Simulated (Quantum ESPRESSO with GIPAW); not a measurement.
# Reading a static ¹⁵N powder pattern: CH₆IN

CH₆IN (space group P2₁/m, No. 11). GIPAW with PBEsol, as programmed for Quantum ESPRESSO, gave the shielding tensors, after the atoms had been relaxed in the given cell. The plot shows what the N site would give in a powder that doesn't spin, from the shielding tensor alone; couplings to other nuclei are left out, and 0.50 ppm of broadening is added. No reference line is used, so all values count from the isotropic shift.

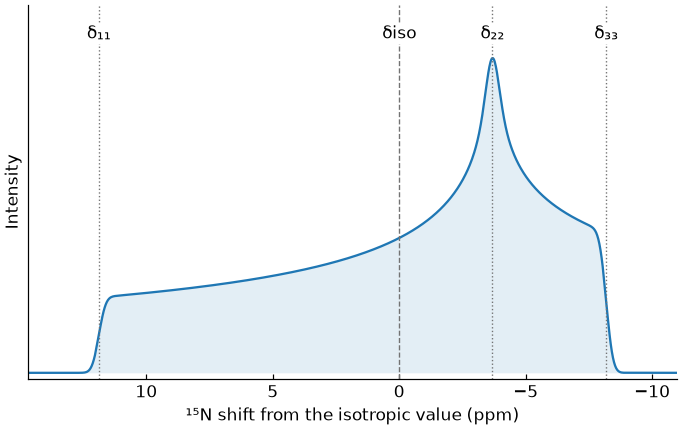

Each N atom has one C and three H at 1.04 to 1.48 Å. The pattern's two ends give δ₁₁ = 11.9 ppm and δ₃₃ = −8.2 ppm, its peak δ₂₂ = −3.7 ppm. The span is 20.1 ppm. Fast spinning at the magic angle would gather all this into one line at zero, the mean of the three. No spin–orbit coupling is included, which matters for iodine and for light atoms bound to it. The run says nothing on whether this crystal structure is the stable one.

Values given without a source come from calculations.

Measured cost of this study's runs, whether or not they are used above (PBEsol, H6CIN, 18 atoms, k-mesh 4×4×2, cutoff 55 Ry), all on 4 MPI ranks of Arm Neoverse V1, shared host:

| program | run | wall time |
| --- | --- | --- |
| Quantum ESPRESSO's pw.x | SCF | 26 s |
| Quantum ESPRESSO's gipaw.x | NMR shieldings | 3.5 min |

Each time is that of one step. Some steps read the files of earlier runs, which need not all be listed here.

[This study's Quantum ESPRESSO runs used a patched development version (8.0dev).]
